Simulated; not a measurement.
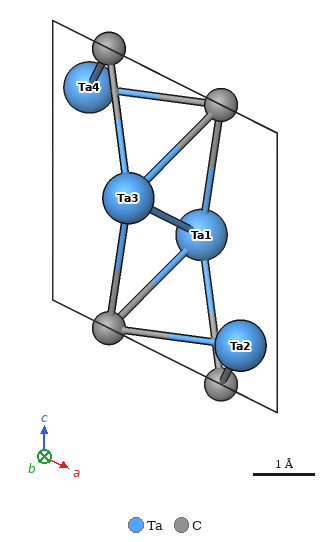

*The input geometry (ball-and-stick view of the cell of the calculation, along the b axis; atoms are numbered from 1 in the order of the input). An atom can appear more than once, as a periodic image.*

Run report: Ta2C, geometry relaxation (part 1 of 2)

- system: Ta2C (6 atoms in the cell)
- method: DFT PBEsol, scalar-relativistic, plane waves, PAW, no spin polarisation

The structure was made by swapping elements on the sites of another compound; it need not be a known phase. It belongs to a series of runs on one base structure; here: Si -> C on all its sites, cell and atoms relaxed. Figures and captions count atoms from 1; the log counts them from 0 in places.

## Log
```
Engine: dft, x86_64-unknown-linux-gnu
Pseudopotentials: kind: paw
Pseudopotential: Ta, paw, valence charge 13, recommended cutoff 420 eV (normal), Ta.paw
Pseudopotential: C, paw, valence charge 4, recommended cutoff 420 eV (normal), C.paw
Functional definition: PBEsol
  exchange = pbesol_x
  correlation = pbesol_c
Crystal: 6 atoms, lattice volume = 80.443 Å³
Basis set: ecut = 420 eV, 1551 PW (Γ), exchange–correlation on 64×64×64 points (8 copies of the dense FFT grid, shifted against one another)
Bands: 36, of which v1, the nominal top of the filled ones, is band 30 counted from 1 (29 counted from 0)
Symmetry: 16 space group operations
Space group: I4/mcm (ITA 140), of the structure as read, at distance tolerance 4.3e-5 Å
k-points: 30 of 216
Non-local potential: Ta, projectors of the file, l = 0: 3, l = 1: 2, l = 2: 2, l = 3: 1
Non-local potential: C, projectors of the file, l = 0: 2, l = 1: 2, l = 2: 1
PAW form: soft (Blöchl's): semilocal exchange-correlation on the pseudo side does not see the compensation charge
PAW frozen core: Ta, regenerated for the run's functional, and the local potential with it (the file was generated under x = pbe(κ = 0.804, μ = 0.2195149727645171), c = pbe(β = 0.06672455060314922))
PAW frozen core: C, regenerated for the run's functional, and the local potential with it (the file was generated under x = pbe(κ = 0.804, μ = 0.2195149727645171), c = pbe(β = 0.06672455060314922))
PAW one-centre angular grid: Ta, 590 points (default); XC on 64 Gauss nodes
PAW one-centre angular grid: C, 110 points (default); XC on 64 Gauss nodes
Initial density: superposition of atomic densities (neutral atoms: chi_scale 0, normalization atom), corrected by the library's trained network
Initial wavefunctions: pseudopotential atomic-orbital guess
Functional: x = pbesol(κ = 0.804, μ = 0.12345679012345678), c = pbesol(β = 0.046)
SCF iter   1: F=—  HF=-39719.648517 eV  |F-HF|=—  |Δ(HF+E_count)|=         —  Δρ=1.61e-2  dr2=3.74e-1  ethr=1.77e-3  ⟨swp⟩=4.8  Hψ=4254  notcnv=0
preconditioner: auto → Kerker (q_TF=auto, 2.598 Å⁻¹)  [metal: Δε(μ)=0.049 eV  Ē_g=6.251 eV  σ=0.100 eV  W_gap=0.26  n_scr=16 (ndim 8)  ℏωp=21.9 eV  f_vac=0.000  D(μ)=2.58/eV (n_scr^D=16)]
SCF iter   2: F=—  HF=-39719.578487 eV  |F-HF|=—  |Δ(HF+E_count)|=   7.00e-2  Δρ=3.51e-3  dr2=1.56e-2  ethr=6.23e-4  ⟨swp⟩=2.2  Hψ=1778  notcnv=0  defer=15
SCF iter   3: F=—  HF=-39719.576242 eV  |F-HF|=—  |Δ(HF+E_count)|=   2.25e-3  Δρ=1.37e-3  dr2=1.00e-3  ethr=2.59e-5  ⟨swp⟩=2.0  Hψ=1380  notcnv=0  defer=15
SCF iter   4: F=—  HF=-39719.576255 eV  |F-HF|=—  |Δ(HF+E_count)|=   1.33e-5  Δρ=1.53e-4  dr2=1.60e-5  ethr=1.67e-6  ⟨swp⟩=2.1  Hψ=1476  notcnv=0  defer=15
SCF iter   5: F=—  HF=-39719.576258 eV  |F-HF|=—  |Δ(HF+E_count)|=   3.18e-6  Δρ=3.48e-5  dr2=1.16e-6  ethr=2.67e-8  ⟨swp⟩=2.1  Hψ=1510  notcnv=0  defer=17
SCF iter   6: F=-39719.576258 eV  HF=-39719.576258 eV  |F-HF|=1.40e-8  |Δ(HF+E_count)|=   1.65e-7  Δρ=6.22e-6  dr2=2.76e-8  ethr=1.67e-10  ⟨swp⟩=10.6  Hψ=4814  notcnv=0
SCF 1 converged in 6 iterations: F = -39719.576258 eV  dr2 = 2.76e-8
  greatest PAW one-centre occupation: 1.000 electrons in one spin orbital (limit 2), on the Ta atom at site 3 (counted from 0), in its partial waves of l = 0
relax step   1: F+E_penalty+E_count = -39719.57625820 eV  Δ(F+E_penalty+E_count) = +0.000e0 eV  max|allowed force component| = 1.284e0 eV/Å  Δτ_max = 0.0000 Å  P = -13.799 GPa  Ω = 80.443 Å³  (6 SCF iters, dr2 threshold 1.00e-7 eV, accepted)
Crystal: 6 atoms, lattice volume = 74.535 Å³
Basis set: ecut = 420 eV, 1457 PW (Γ), exchange–correlation on 64×64×64 points (8 copies of the dense FFT grid, shifted against one another)
Initial density: handed on by an earlier stage of this run
Initial wavefunctions: those handed on with the density
iter 1 solved again at ethr=1.23e-3 eV; its pass at ethr=3.10e-3 eV (dr2=7.35e-1 eV) is discarded
SCF iter   1: F=—  HF=-39720.527000 eV  |F-HF|=—  |Δ(HF+E_count)|=         —  Δρ=2.52e-2  dr2=7.36e-1  ethr=1.23e-3  ⟨swp⟩=1.0  Hψ=6554  notcnv=0
preconditioner: auto → Kerker (q_TF=auto, 2.631 Å⁻¹)  [metal: Δε(μ)=0.040 eV  Ē_g=6.831 eV  σ=0.100 eV  W_gap=0.22  n_scr=18 (ndim 8)  ℏωp=22.8 eV  f_vac=0.000  D(μ)=2.39/eV (n_scr^D=16)]
SCF iter   2: F=—  HF=-39720.403803 eV  |F-HF|=—  |Δ(HF+E_count)|=   1.23e-1  Δρ=1.03e-2  dr2=9.19e-2  ethr=1.23e-3  ⟨swp⟩=2.3  Hψ=1629  notcnv=0
SCF iter   3: F=—  HF=-39720.383157 eV  |F-HF|=—  |Δ(HF+E_count)|=   2.06e-2  Δρ=4.26e-3  dr2=1.63e-2  ethr=1.53e-4  ⟨swp⟩=1.3  Hψ=1278  notcnv=0
SCF iter   4: F=—  HF=-39720.377601 eV  |F-HF|=—  |Δ(HF+E_count)|=   5.56e-3  Δρ=6.14e-4  dr2=2.75e-4  ethr=2.72e-5  ⟨swp⟩=2.0  Hψ=1321  notcnv=0
SCF iter   5: F=—  HF=-39720.377516 eV  |F-HF|=—  |Δ(HF+E_count)|=   8.49e-5  Δρ=1.06e-4  dr2=6.07e-6  ethr=4.58e-7  ⟨swp⟩=2.1  Hψ=1521  notcnv=0
SCF iter   6: F=-39720.377515 eV  HF=-39720.377515 eV  |F-HF|=5.04e-8  |Δ(HF+E_count)|=   5.84e-7  Δρ=1.50e-5  dr2=1.25e-7  ethr=1.00e-9  ⟨swp⟩=9.4  Hψ=5349  notcnv=0
SCF 2 converged in 6 iterations: F = -39720.377515 eV  dr2 = 1.25e-7
relax step   2: F+E_penalty+E_count = -39720.37751521 eV  Δ(F+E_penalty+E_count) = -8.013e-1 eV  max|allowed force component| = 5.406e-1 eV/Å  Δτ_max = 0.1237 Å  P = +7.248 GPa  Ω = 74.535 Å³  energy of the carried Pulay correction = +6.604e-3 eV  (6 SCF iters, dr2 threshold 6.00e-7 eV, accepted)
Crystal: 6 atoms, lattice volume = 76.521 Å³
Basis set: ecut = 420 eV, 1505 PW (Γ), exchange–correlation on 64×64×64 points (8 copies of the dense FFT grid, shifted against one another)
iter 1 solved again at ethr=5.00e-5 eV; its pass at ethr=3.10e-3 eV (dr2=3.00e-2 eV) is discarded
SCF iter   1: F=—  HF=-39720.523043 eV  |F-HF|=—  |Δ(HF+E_count)|=         —  Δρ=6.29e-3  dr2=3.02e-2  ethr=5.00e-5  ⟨swp⟩=1.5  Hψ=5847  notcnv=0
preconditioner: auto → Kerker (q_TF=auto, 2.620 Å⁻¹)  [metal: Δε(μ)=0.019 eV  Ē_g=6.611 eV  σ=0.100 eV  W_gap=0.11  n_scr=18 (ndim 8)  ℏωp=22.5 eV  f_vac=0.000  D(μ)=2.73/eV (n_scr^D=18)]
SCF iter   2: F=—  HF=-39720.516480 eV  |F-HF|=—  |Δ(HF+E_count)|=   6.56e-3  Δρ=3.62e-3  dr2=1.00e-2  ethr=5.00e-5  ⟨swp⟩=1.0  Hψ=1081  notcnv=0
SCF iter   3: F=—  HF=-39720.512833 eV  |F-HF|=—  |Δ(HF+E_count)|=   3.65e-3  Δρ=5.39e-4  dr2=3.36e-4  ethr=1.67e-5  ⟨swp⟩=2.0  Hψ=1494  notcnv=0
SCF iter   4: F=—  HF=-39720.512767 eV  |F-HF|=—  |Δ(HF+E_count)|=   6.61e-5  Δρ=2.13e-4  dr2=1.66e-5  ethr=5.60e-7  ⟨swp⟩=2.0  Hψ=1477  notcnv=0
SCF iter   5: F=-39720.512766 eV  HF=-39720.512766 eV  |F-HF|=1.02e-7  |Δ(HF+E_count)|=   9.68e-7  Δρ=2.02e-5  dr2=2.44e-7  ethr=1.00e-9  ⟨swp⟩=5.4  Hψ=5476  notcnv=0
SCF 3 converged in 5 iterations: F = -39720.512766 eV  dr2 = 2.44e-7
relax step   3: F+E_penalty+E_count = -39720.51276618 eV  Δ(F+E_penalty+E_count) = -1.353e-1 eV  max|allowed force component| = 1.340e-1 eV/Å  Δτ_max = 0.0186 Å  P = -1.078 GPa  Ω = 76.521 Å³  energy of the carried Pulay correction = +4.328e-3 eV  (5 SCF iters, dr2 threshold 6.00e-7 eV, accepted)
Crystal: 6 atoms, lattice volume = 76.025 Å³
Basis set: ecut = 420 eV, 1497 PW (Γ), exchange–correlation on 64×64×64 points (8 copies of the dense FFT grid, shifted against one another)
iter 1 solved again at ethr=3.37e-5 eV; its pass at ethr=3.10e-3 eV (dr2=2.02e-2 eV) is discarded
SCF iter   1: F=—  HF=-39720.537801 eV  |F-HF|=—  |Δ(HF+E_count)|=         —  Δρ=4.57e-3  dr2=1.93e-2  ethr=3.37e-5  ⟨swp⟩=1.0  Hψ=5466  notcnv=0
preconditioner: auto → Kerker (q_TF=auto, 2.623 Å⁻¹)  [metal: Δε(μ)=0.029 eV  Ē_g=6.639 eV  σ=0.100 eV  W_gap=0.16  n_scr=18 (ndim 8)  ℏωp=22.5 eV  f_vac=0.000  D(μ)=2.75/eV (n_scr^D=18)]
SCF iter   2: F=—  HF=-39720.533624 eV  |F-HF|=—  |Δ(HF+E_count)|=   4.18e-3  Δρ=2.22e-3  dr2=4.10e-3  ethr=3.22e-5  ⟨swp⟩=2.0  Hψ=1308  notcnv=0
SCF iter   3: F=—  HF=-39720.532214 eV  |F-HF|=—  |Δ(HF+E_count)|=   1.41e-3  Δρ=6.30e-4  dr2=3.89e-4  ethr=6.83e-6  ⟨swp⟩=2.3  Hψ=1351  notcnv=0
SCF iter   4: F=—  HF=-39720.532071 eV  |F-HF|=—  |Δ(HF+E_count)|=   1.43e-4  Δρ=1.11e-4  dr2=4.84e-6  ethr=6.49e-7  ⟨swp⟩=2.0  Hψ=1466  notcnv=0
SCF iter   5: F=-39720.532070 eV  HF=-39720.532071 eV  |F-HF|=8.12e-8  |Δ(HF+E_count)|=   5.86e-7  Δρ=1.40e-5  dr2=1.41e-7  ethr=1.00e-9  ⟨swp⟩=7.6  Hψ=5006  notcnv=0
SCF 4 converged in 5 iterations: F = -39720.532070 eV  dr2 = 1.41e-7
relax step   4: F+E_penalty+E_count = -39720.53207048 eV  Δ(F+E_penalty+E_count) = -1.930e-2 eV  max|allowed force component| = 3.110e-2 eV/Å  Δτ_max = 0.0095 Å  P = +0.930 GPa  Ω = 76.025 Å³  energy of the carried Pulay correction = +4.891e-3 eV  (5 SCF iters, dr2 threshold 6.00e-7 eV, accepted)
Crystal: 6 atoms, lattice volume = 76.281 Å³
iter 1 solved again at ethr=4.78e-7 eV; its pass at ethr=3.10e-3 eV (dr2=2.87e-4 eV) is discarded
SCF iter   1: F=—  HF=-39720.532864 eV  |F-HF|=—  |Δ(HF+E_count)|=         —  Δρ=5.07e-4  dr2=2.80e-4  ethr=4.78e-7  ⟨swp⟩=2.1  Hψ=5167  notcnv=0
preconditioner: auto → Kerker (q_TF=auto, 2.621 Å⁻¹)  [metal: Δε(μ)=0.031 eV  Ē_g=6.614 eV  σ=0.100 eV  W_gap=0.18  n_scr=18 (ndim 8)  ℏωp=22.5 eV  f_vac=0.000  D(μ)=2.75/eV (n_scr^D=18)]
SCF iter   2: F=—  HF=-39720.532817 eV  |F-HF|=—  |Δ(HF+E_count)|=   4.71e-5  Δρ=2.97e-4  dr2=8.54e-5  ethr=4.67e-7  ⟨swp⟩=1.2  Hψ=1086  notcnv=0
SCF iter   3: F=—  HF=-39720.532791 eV  |F-HF|=—  |Δ(HF+E_count)|=   2.50e-5  Δρ=6.86e-5  dr2=8.45e-6  ethr=1.42e-7  ⟨swp⟩=2.2  Hψ=1467  notcnv=0
SCF iter   4: F=-39720.532789 eV  HF=-39720.532790 eV  |F-HF|=9.50e-8  |Δ(HF+E_count)|=   1.94e-6  Δρ=2.16e-5  dr2=2.38e-7  ethr=1.00e-9  ⟨swp⟩=4.5  Hψ=4820  notcnv=0
SCF 5 converged in 4 iterations: F = -39720.532789 eV  dr2 = 2.38e-7
relax step   5: F+E_penalty+E_count = -39720.53278946 eV  Δ(F+E_penalty+E_count) = -7.190e-4 eV  max|allowed force component| = 1.613e-3 eV/Å  Δτ_max = 0.0030 Å  P = +0.007 GPa  Ω = 76.281 Å³  energy of the carried Pulay correction = +4.600e-3 eV  (4 SCF iters, dr2 threshold 6.00e-7 eV, accepted)
Initial wavefunctions: pseudopotential atomic-orbital guess (no wavefunctions were taken with the density)
iter 1 solved again at ethr=2.59e-8 eV; its pass at ethr=3.10e-3 eV (dr2=1.55e-5 eV) is discarded
SCF iter   1: F=—  HF=-39720.533955 eV  |F-HF|=—  |Δ(HF+E_count)|=         —  Δρ=3.97e-4  dr2=7.05e-6  ethr=2.59e-8  ⟨swp⟩=3.8  Hψ=7466  notcnv=0
preconditioner: auto → Kerker (q_TF=auto, 2.621 Å⁻¹)  [metal: Δε(μ)=0.028 eV  Ē_g=6.612 eV  σ=0.100 eV  W_gap=0.15  n_scr=18 (ndim 8)  ℏωp=22.5 eV  f_vac=0.000  D(μ)=2.76/eV (n_scr^D=18)]
SCF iter   2: F=—  HF=-39720.533983 eV  |F-HF|=—  |Δ(HF+E_count)|=   2.80e-5  Δρ=2.06e-4  dr2=1.86e-6  ethr=1.18e-8  ⟨swp⟩=1.0  Hψ=1080  notcnv=0
SCF iter   3: F=—  HF=-39720.533995 eV  |F-HF|=—  |Δ(HF+E_count)|=   1.13e-5  Δρ=1.00e-5  dr2=8.70e-8  ethr=3.10e-9  ⟨swp⟩=2.0  Hψ=1351  notcnv=0
SCF iter   4: F=—  HF=-39720.533994 eV  |F-HF|=—  |Δ(HF+E_count)|=   8.21e-9  Δρ=3.99e-6  dr2=7.04e-9  ethr=1.45e-10  ⟨swp⟩=2.0  Hψ=1456  notcnv=0
SCF iter   5: F=-39720.533994 eV  HF=-39720.533994 eV  |F-HF|=2.33e-10  |Δ(HF+E_count)|=  9.02e-10  Δρ=7.03e-7  dr2=3.06e-10  ethr=1.00e-11  ⟨swp⟩=4.8  Hψ=3694  notcnv=0
SCF 6 converged in 5 iterations: F = -39720.533994 eV  dr2 = 3.06e-10
  greatest PAW one-centre occupation: 1.000 electrons in one spin orbital (limit 2), on the Ta atom at site 2 (counted from 0), in its partial waves of l = 0
relax step   6: F+E_penalty+E_count = -39720.53399450 eV  Δ(F+E_penalty+E_count) = -1.205e-3 eV  max|allowed force component| = 1.638e-3 eV/Å  Δτ_max = 0.0000 Å  P = -0.010 GPa  Ω = 76.281 Å³  stress off target by 1.13e-1 GPa  SCF on the basis re-selected at this cell (its energy is not comparable with the rows above)  (5 SCF iters)
```

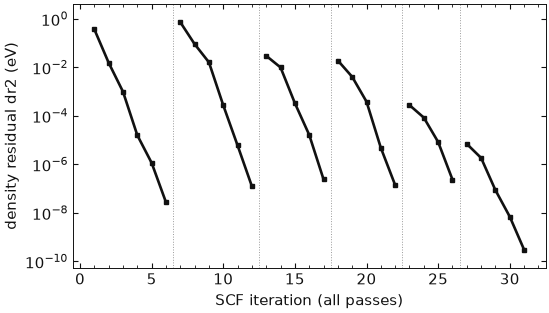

*Convergence of the self-consistent field: density residual dr2 against the SCF iteration. The dotted lines part the SCF passes of the relaxation: geometry steps, rejected trials and re-solves on a re-selected basis.*

The 6 passes take 4 to 6 iterations each, 31 in all.

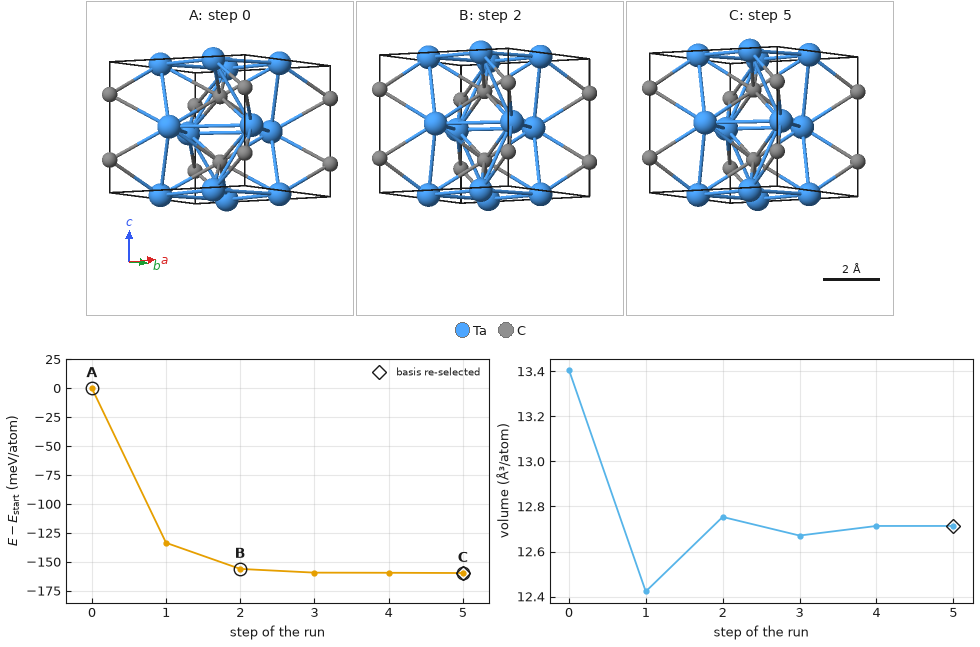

*Frames of the relaxation (ball-and-stick view of the cell 2 times as large as that of the calculation, set on its symmetry axes, seen at an oblique angle) above the curves, on which the letters mark them (the first geometry is step 0 here and step 1 in the log).*

Cost: the PBEsol cell relaxation behind this (6 atoms in its input) took 17 s on 2 threads of Intel Xeon Platinum 8259CL (Skylake/Cascade Lake), with a peak memory of 0.44 GiB. The command was `dft run input.yaml --threads 2 --pin off --max-ram 5120MiB --backend cpu --events-out ev --progress --plain --runs-dir out`. The host was shared with other jobs. The program was a development build.
